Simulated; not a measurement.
# Zn₀.₆₈₈Cd₀.₃₁₂Se: bonds in an alloy

A zinc-blende alloy, Zn₀.₆₈₈Cd₀.₃₁₂Se, in a cell of 32 atoms, relaxed to a mean lattice constant of 5.875 Å. Calculated with the PBE functional (a plane-wave cutoff of 420 eV and 4 × 3 × 3 k-points). The mixed sites were filled with the most evenly mixed of several hundred random fillings, and cell and atoms were relaxed.

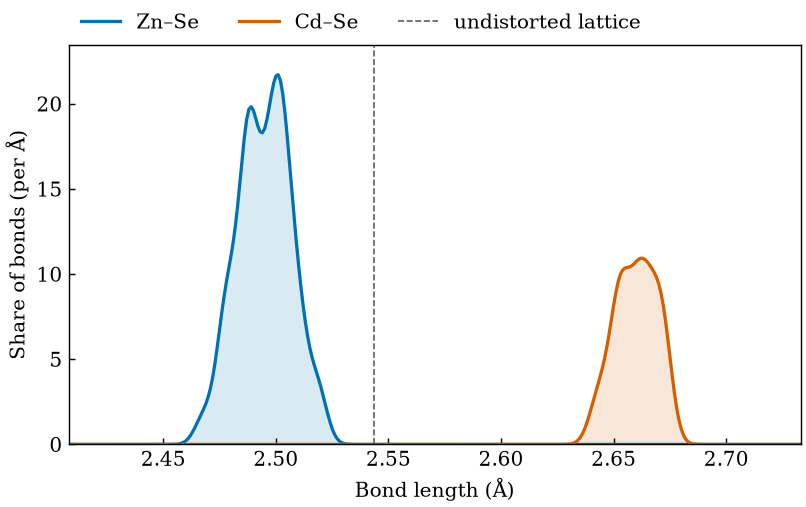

Zn–Se bonds average 2.495 Å and Cd–Se bonds 2.660 Å. On the undistorted lattice of this size all of them would measure 2.544 Å (dashed). Diffraction measures that mean lattice, while each kind of bond stays nearer to its own length. The curves are smoothed by 0.004 Å.

Run time: 5.2 min on 4 threads of Arm Neoverse V1, shared host (cell relaxation, PBE, Zn11Cd5Se16, 32 atoms, k-mesh 4×3×3, cutoff 420 eV).
